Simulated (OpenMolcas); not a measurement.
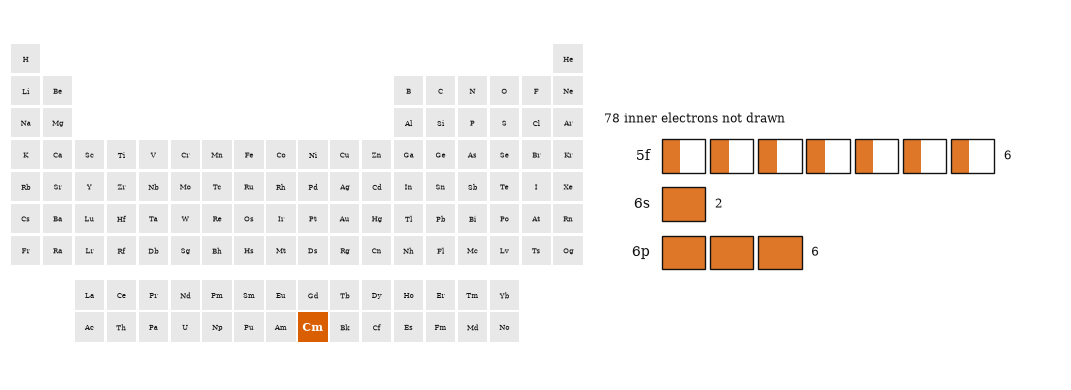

**Figure 1.** Left, the place of curium in the periodic table; right, the outer shells of the leading configuration of the lowest level: a box for each of the 2l + 1 orbitals, shaded by the share of the shell that is filled, with the electron count at the right.

**Cm⁴⁺: multiconfigurational calculation (part 1 of 2)**

Cm⁴⁺, among 6 point charges of −0.5 e at 2.49 Å, octahedron (Oh), whose field is part of the energies. Computed at this level: state-averaged CASSCF, active space 6 electrons in the shell 5f, basis ANO-RCC-VTZP, DKH2 scalar Hamiltonian, spin-orbit coupling by RASSI with atomic mean-field integrals (OpenMolcas).

Input:
```
&GATEWAY
Coord
1

Cm 0.0 0.0 0.0
Basis=ANO-RCC-VTZP
Group=XYZ
NoMove
AngMom=0.0 0.0 0.0
AMFI
XField
3 Angstrom 0
2.490000 0.000000 0.000000 -0.500000
0.000000 2.490000 0.000000 -0.500000
0.000000 0.000000 2.490000 -0.500000
&SEWARD
&RASSCF
FileOrb=start.orb
Symmetry=1
Spin=7
nActEl=6 0 0
Inactive=21 22
Ras2=0 7
CIRoot=7 7 1
SDav=7
CIMx=300
Iter=120 100
PrWF=0.3
OrbListing=Nothing
MaxOrb=0
>>> COPY $Project.JobIph JOB001
&RASSCF
FileOrb=start.orb
Symmetry=1
Spin=5
nActEl=6 0 0
Inactive=21 22
Ras2=0 7
CIRoot=140 140 1
SDav=140
CIMx=300
Iter=120 100
PrWF=0.3
OrbListing=Nothing
MaxOrb=0
CIOnly
>>> COPY $Project.JobIph JOB002
&RASSCF
FileOrb=start.orb
Symmetry=1
Spin=3
nActEl=6 0 0
Inactive=21 22
Ras2=0 7
CIRoot=162 162 1
SDav=588
CIMx=300
Iter=120 100
PrWF=0.3
OrbListing=Nothing
MaxOrb=0
CIOnly
>>> COPY $Project.JobIph JOB003
&RASSCF
FileOrb=start.orb
Symmetry=1
Spin=1
nActEl=6 0 0
Inactive=21 22
Ras2=0 7
CIRoot=162 162 1
SDav=490
CIMx=300
Iter=120 100
PrWF=0.3
OrbListing=Nothing
MaxOrb=0
CIOnly
>>> COPY $Project.JobIph JOB004
&RASSI
NrOfJobIphs=3 7 91 72
1 2 3 4 5 6 7
1 2 3 4 5 6 7 8 9 10 11 12 13 14 15 16 17 18 19 20 21 22 23 24 25 26 27
28 29 30 31 32 33 34 35 36 37 38 39 40 41 42 43 44 45 46 47 48 49 50 51
52 53 54 55 56 57 58 59 60 61 62 63 64 65 66 67 68 69 70 71 72 73 74 75
76 77 78 79 80 81 82 83 84 85 86 87 88 89 90 91
1 2 3 4 5 6 7 8 9 10 11 12 13 14 15 16 17 18 19 20 21 22 23 24 25 26 27
28 29 30 31 32 33 34 35 36 37 38 39 40 41 42 43 44 45 46 47 48 49 50 51
52 53 54 55 56 57 58 59 60 61 62 63 64 65 66 67 68 69 70 71 72
IphNames
JOB001
JOB002
JOB003
EJob
SpinOrbit
DIPRint=1.0
SOCoupling=1000.0
Subsets=2
Property=9
'ANGMOM' 1 'ANGMOM' 2 'ANGMOM' 3 'MLTPL  1' 1 'MLTPL  1' 2 'MLTPL  1' 3
'AMFI' 1 'AMFI' 2 'AMFI' 3
SOProperty=3
'ANGMOM' 1 'ANGMOM' 2 'ANGMOM' 3
```

The file start.orb holds starting orbitals from an earlier step. A driver script formed the levels outside the program, from RASSI's spin-orbit matrix and the active-space energies, averaged over the components of each term or state.

The program's output (extracts):
```
--- SEWARD ---
Basis set label: CM.ANO-RCC...9S8P6D4F2G1H.

      Electronic valence basis set:
      ------------------
      Associated Effective Charge  96.000000 au
      Associated Actual Charge     96.000000 au
      Nuclear Model: Point charge

      Shell  nPrim  nBasis  Cartesian Spherical Contaminant
         s      26       9        X
         p      23       8        X
         d      17       6                 X
         f      13       4                 X
         g       5       2                 X
         h       3       1                 X
                  Relativistic Douglas-Kroll-Hess integrals:
                    - DKH order of Hamiltonian: 2
                    - DKH order of Properties : 0
                  Atomic mean-field integrals
--- RASSCF ---
Wave function specifications:
      -----------------------------

      Number of closed shell electrons          86
      Number of electrons in active shells       6
      Max number of holes in RAS1 space          0
      Max nr of electrons in RAS3 space          0
      Number of inactive orbitals               43
      Number of active orbitals                  7
      Number of secondary orbitals              70
      Spin quantum number                      3.0
      State symmetry                             1
Orbital specifications:
      -----------------------

      Symmetry species                           1   2
                                                ag  au
      Frozen orbitals                            0   0
      Inactive orbitals                         21  22
      Active orbitals                            0   7
      RAS1 orbitals                              0   0
      RAS2 orbitals                              0   7
      RAS3 orbitals                              0   0
      Secondary orbitals                        36  34
      Deleted orbitals                           0   0
      Number of basis functions                 57  63
      Number of CSFs                             7
      Number of root(s) required                 7
      Iter CI   SX   CI       RASSCF       Energy    max ROT     max BLB   max BLB  Level Ln srch  Step   QN
          iter iter root      energy       change     param      element    value   shift minimum  type update
 Nr of preliminary CI iterations:   1
      Total energies have been shifted. Add               -31000.00 au
        1   1   10    0  -190.83741285    0.00E+00  -1.06E-01*  21  22 1  4.09E-01*  0.00   0.00    SX    NO
        2   1   11    0  -191.01052127   -1.73E-01*  5.81E-02   21  24 1 -1.85E-01*  0.00   0.00    SX    NO
        3   1   10    0  -191.03594832   -2.54E-02*  4.40E-02   21  24 1  1.14E-01*  0.00   0.00    SX    NO
        4   1   11    0  -191.04863949   -1.27E-02*  3.36E-02   21  24 1 -8.75E-02*  0.00   0.00    SX    NO
        5   1   10    0  -191.05444595   -5.81E-03*  1.34E-02   21  24 1  6.45E-02*  0.00   0.57    LS   YES
        6   1    9    0  -191.06251641   -8.07E-03*  1.83E-03   20  34 1 -3.89E-03*  0.00   1.08    QN   YES
        7   1    7    0  -191.06256905   -5.26E-05* -1.23E-04   24  47 2 -2.15E-04*  0.00   0.96    QN   YES
        8   1    6    0  -191.06256933   -2.84E-07* -2.71E-05   15  24 1  5.93E-05   0.00   0.90    QN   YES
        9   1    5    0  -191.06256934   -6.87E-09  -6.83E-06   26  32 2  4.82E-06   0.00   0.96    QN   YES
      Convergence after  9 iterations
       10   1    5    0  -191.06256934   -1.64E-10  -6.83E-06   11  47 2  1.82E-06   0.00   0.96    QN   YES
      Natural orbitals and occupation numbers for root  1
      sym 2:   1.000000   1.000000   1.000000   0.000000   1.000000   1.000000   1.000000
      Natural orbitals and occupation numbers for root  2
      sym 2:   1.000000   1.000000   1.000000   0.000000   1.000000   1.000000   1.000000
      Natural orbitals and occupation numbers for root  3
      sym 2:  -0.000000   1.000000   1.000000   1.000000   1.000000   1.000000   1.000000
::    RASSCF root number  1 Total energy: -31191.06306534
::    RASSCF root number  2 Total energy: -31191.06306534
::    RASSCF root number  3 Total energy: -31191.06306534
::    RASSCF root number  4 Total energy: -31191.06236067
::    RASSCF root number  5 Total energy: -31191.06236067
::    RASSCF root number  6 Total energy: -31191.06236067
::    RASSCF root number  7 Total energy: -31191.06170733
--- RASSCF ---
Wave function specifications:
      -----------------------------

      Number of closed shell electrons          86
      Number of electrons in active shells       6
      Max number of holes in RAS1 space          0
      Max nr of electrons in RAS3 space          0
      Number of inactive orbitals               43
      Number of active orbitals                  7
      Number of secondary orbitals              70
      Spin quantum number                      2.0
      State symmetry                             1
Orbital specifications:
      -----------------------

      Symmetry species                           1   2
                                                ag  au
      Frozen orbitals                            0   0
      Inactive orbitals                         21  22
      Active orbitals                            0   7
      RAS1 orbitals                              0   0
      RAS2 orbitals                              0   7
      RAS3 orbitals                              0   0
      Secondary orbitals                        36  34
      Deleted orbitals                           0   0
      Number of basis functions                 57  63
      Number of CSFs                           140
      Number of root(s) required               140
      Iter CI   SX   CI       RASSCF       Energy    max ROT     max BLB   max BLB  Level Ln srch  Step   QN
          iter iter root      energy       change     param      element    value   shift minimum  type update
 Nr of preliminary CI iterations:   1
        1   1    0    0-31190.88444610    0.00E+00   0.00E+00   24  40 2 -1.20E-02*  0.00   0.00    SX    NO
      Natural orbitals and occupation numbers for root  1
      sym 2:   0.909463   0.892807   0.770581   0.770499   0.920240   0.912186   0.824224
      Natural orbitals and occupation numbers for root  2
      sym 2:   0.771324   0.921971   0.785282   0.896390   0.810943   0.928686   0.885404
      Natural orbitals and occupation numbers for root  3
      sym 2:   0.770226   0.915141   0.925969   0.784407   0.904308   0.810823   0.889125
::    RASSCF root number  1 Total energy: -31190.97067110
::    RASSCF root number  2 Total energy: -31190.97067110
::    RASSCF root number  3 Total energy: -31190.97067110
::    RASSCF root number  4 Total energy: -31190.97036702
::    RASSCF root number  5 Total energy: -31190.97036702
::    RASSCF root number  6 Total energy: -31190.96008464
::    RASSCF root number  7 Total energy: -31190.96008464
::    RASSCF root number  8 Total energy: -31190.96008464
::    RASSCF root number  9 Total energy: -31190.96001234
::    RASSCF root number 10 Total energy: -31190.96001234
::    RASSCF root number 11 Total energy: -31190.95979683
::    RASSCF root number 12 Total energy: -31190.95979683
::    RASSCF root number 13 Total energy: -31190.95979683
::    RASSCF root number 14 Total energy: -31190.95949040
::    RASSCF root number 15 Total energy: -31190.95949040
::    RASSCF root number 16 Total energy: -31190.95949040
::    RASSCF root number 17 Total energy: -31190.95884312
::    RASSCF root number 18 Total energy: -31190.95884312
::    RASSCF root number 19 Total energy: -31190.95881014
::    RASSCF root number 20 Total energy: -31190.95881014
::    RASSCF root number 21 Total energy: -31190.95881014
::    RASSCF root number 22 Total energy: -31190.95875571
::    RASSCF root number 23 Total energy: -31190.95444196
::    RASSCF root number 24 Total energy: -31190.95430470
::    RASSCF root number 25 Total energy: -31190.95430470
::    RASSCF root number 26 Total energy: -31190.95430470
::    RASSCF root number 27 Total energy: -31190.95420537
::    RASSCF root number 28 Total energy: -31190.95420537
::    RASSCF root number 29 Total energy: -31190.95377858
::    RASSCF root number 30 Total energy: -31190.95377858
--- RASSCF ---
Wave function specifications:
      -----------------------------

      Number of closed shell electrons          86
      Number of electrons in active shells       6
      Max number of holes in RAS1 space          0
      Max nr of electrons in RAS3 space          0
      Number of inactive orbitals               43
      Number of active orbitals                  7
      Number of secondary orbitals              70
      Spin quantum number                      1.0
      State symmetry                             1
Orbital specifications:
      -----------------------

      Symmetry species                           1   2
                                                ag  au
      Frozen orbitals                            0   0
      Inactive orbitals                         21  22
      Active orbitals                            0   7
      RAS1 orbitals                              0   0
      RAS2 orbitals                              0   7
      RAS3 orbitals                              0   0
      Secondary orbitals                        36  34
      Deleted orbitals                           0   0
      Number of basis functions                 57  63
      Number of CSFs                           588
      Number of root(s) required               162
      Iter CI   SX   CI       RASSCF       Energy    max ROT     max BLB   max BLB  Level Ln srch  Step   QN
          iter iter root      energy       change     param      element    value   shift minimum  type update
 Nr of preliminary CI iterations:   1
        1   1    0    0-31190.87473446    0.00E+00   0.00E+00   24  40 2 -1.37E-02*  0.00   0.00    SX    NO
      Natural orbitals and occupation numbers for root  1
      sym 2:   0.840565   0.859967   0.873769   0.847961   0.844391   0.867941   0.865405
      Natural orbitals and occupation numbers for root  2
      sym 2:   0.844646   0.860100   0.865550   0.840312   0.847865   0.874018   0.867510
      Natural orbitals and occupation numbers for root  3
      sym 2:   0.842204   0.858020   0.872201   0.843684   0.848590   0.868228   0.867073
::    RASSCF root number  1 Total energy: -31190.89362743
::    RASSCF root number  2 Total energy: -31190.89362743
::    RASSCF root number  3 Total energy: -31190.89362743
::    RASSCF root number  4 Total energy: -31190.89211879
::    RASSCF root number  5 Total energy: -31190.89211879
::    RASSCF root number  6 Total energy: -31190.89211879
::    RASSCF root number  7 Total energy: -31190.89210558
::    RASSCF root number  8 Total energy: -31190.89210558
::    RASSCF root number  9 Total energy: -31190.89210558
::    RASSCF root number 10 Total energy: -31190.89202347
::    RASSCF root number 11 Total energy: -31190.89198247
::    RASSCF root number 12 Total energy: -31190.89198247
::    RASSCF root number 13 Total energy: -31190.89198247
::    RASSCF root number 14 Total energy: -31190.89196208
::    RASSCF root number 15 Total energy: -31190.89196208
::    RASSCF root number 16 Total energy: -31190.89193381
::    RASSCF root number 17 Total energy: -31190.89193381
::    RASSCF root number 18 Total energy: -31190.89193381
::    RASSCF root number 19 Total energy: -31190.89173584
::    RASSCF root number 20 Total energy: -31190.89173584
::    RASSCF root number 21 Total energy: -31190.89173584
::    RASSCF root number 22 Total energy: -31190.89173473
::    RASSCF root number 23 Total energy: -31190.89173473
::    RASSCF root number 24 Total energy: -31190.89173311
::    RASSCF root number 25 Total energy: -31190.89173311
::    RASSCF root number 26 Total energy: -31190.89173311
::    RASSCF root number 27 Total energy: -31190.88824895
::    RASSCF root number 28 Total energy: -31190.88821242
::    RASSCF root number 29 Total energy: -31190.88821242
::    RASSCF root number 30 Total energy: -31190.88821242
--- RASSCF ---
Wave function specifications:
      -----------------------------

      Number of closed shell electrons          86
      Number of electrons in active shells       6
      Max number of holes in RAS1 space          0
      Max nr of electrons in RAS3 space          0
      Number of inactive orbitals               43
      Number of active orbitals                  7
      Number of secondary orbitals              70
      Spin quantum number                      0.0
      State symmetry                             1
Orbital specifications:
      -----------------------

      Symmetry species                           1   2
                                                ag  au
      Frozen orbitals                            0   0
      Inactive orbitals                         21  22
      Active orbitals                            0   7
      RAS1 orbitals                              0   0
      RAS2 orbitals                              0   7
      RAS3 orbitals                              0   0
      Secondary orbitals                        36  34
      Deleted orbitals                           0   0
      Number of basis functions                 57  63
      Number of CSFs                           490
      Number of root(s) required               162
      Iter CI   SX   CI       RASSCF       Energy    max ROT     max BLB   max BLB  Level Ln srch  Step   QN
          iter iter root      energy       change     param      element    value   shift minimum  type update
 Nr of preliminary CI iterations:   1
        1   1    0    0-31190.83222353    0.00E+00   0.00E+00   24  40 2 -1.65E-02*  0.00   0.00    SX    NO
      Natural orbitals and occupation numbers for root  1
      sym 2:   0.848117   0.855404   0.866749   0.848117   0.848117   0.866749   0.866749
      Natural orbitals and occupation numbers for root  2
      sym 2:   1.014786   0.990245   0.531965   0.450966   0.976417   1.013427   1.022195
      Natural orbitals and occupation numbers for root  3
      sym 2:   0.329867   0.990245   1.018848   0.774223   0.855220   1.020203   1.011394
::    RASSCF root number  1 Total energy: -31190.85934324
::    RASSCF root number  2 Total energy: -31190.85895087
::    RASSCF root number  3 Total energy: -31190.85895087
::    RASSCF root number  4 Total energy: -31190.85895043
::    RASSCF root number  5 Total energy: -31190.85895043
::    RASSCF root number  6 Total energy: -31190.85895043
::    RASSCF root number  7 Total energy: -31190.85894954
::    RASSCF root number  8 Total energy: -31190.85852885
::    RASSCF root number  9 Total energy: -31190.85852885
::    RASSCF root number 10 Total energy: -31190.85852885
::    RASSCF root number 11 Total energy: -31190.85851821
::    RASSCF root number 12 Total energy: -31190.85851821
::    RASSCF root number 13 Total energy: -31190.85851821
::    RASSCF root number 14 Total energy: -31190.85830313
::    RASSCF root number 15 Total energy: -31190.85829303
::    RASSCF root number 16 Total energy: -31190.85829303
::    RASSCF root number 17 Total energy: -31190.85829303
::    RASSCF root number 18 Total energy: -31190.85828904
::    RASSCF root number 19 Total energy: -31190.85828904
::    RASSCF root number 20 Total energy: -31190.85820248
::    RASSCF root number 21 Total energy: -31190.85820248
::    RASSCF root number 22 Total energy: -31190.85820248
::    RASSCF root number 23 Total energy: -31190.85818830
::    RASSCF root number 24 Total energy: -31190.85818830
::    RASSCF root number 25 Total energy: -31190.85818830
::    RASSCF root number 26 Total energy: -31190.85817114
::    RASSCF root number 27 Total energy: -31190.85274155
::    RASSCF root number 28 Total energy: -31190.85274155
::    RASSCF root number 29 Total energy: -31190.85274155
::    RASSCF root number 30 Total energy: -31190.85271624
```

(Continued in part 2.) Outcome of the run: converged.

Run time: the OpenMolcas run behind this needed 79 s (wall time) on one thread (processor not recorded).
